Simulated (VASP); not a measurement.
# Where the states of InP lie

InP, cubic, space group F4̄3m (No. 216), with a = 5.904 Å. Computed with r²SCAN in VASP (8 × 8 × 8 k-points). The curves are smoothed (Gaussian, σ = 0.1 eV). Projections count the spheres around the atoms, so they don't add up to the total; percentages are shares of the projected part. Zero is the top of the valence band.

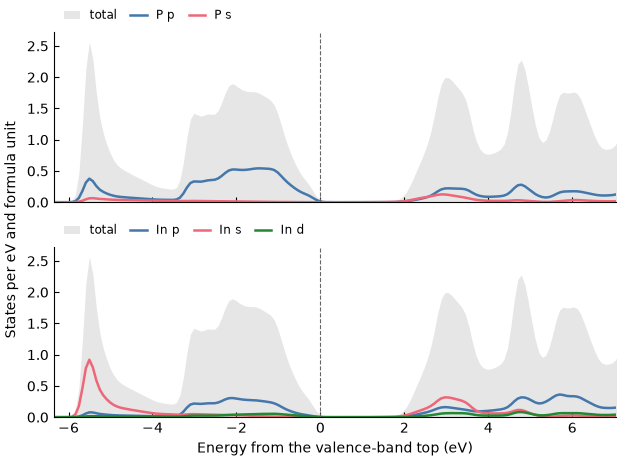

**What are the lowest empty states made of?** A mix of In s (37 %), P s (24 %) and P p (18 %), counted over 1.5 eV from the edge.

**Which shell makes up most of the top of the valence band?** Mostly P p (67 %) with In p (23 %), counted over the uppermost 1 eV.

**Where in the plot is the highest peak of filled states, and what makes it?** Near −5.5 eV; mainly In s (63 %) with P p (26 %).

r²SCAN as a rule gives too small a gap. Spin–orbit coupling is left out; with In it would split and shift some states.

The run (VASP, SCF and DOS, r2SCAN, InP, 2 atoms, k-mesh 8×8×8, cutoff 400 eV) took 70 s on 2 MPI ranks of AMD EPYC 7R43 (Zen 3), shared host.
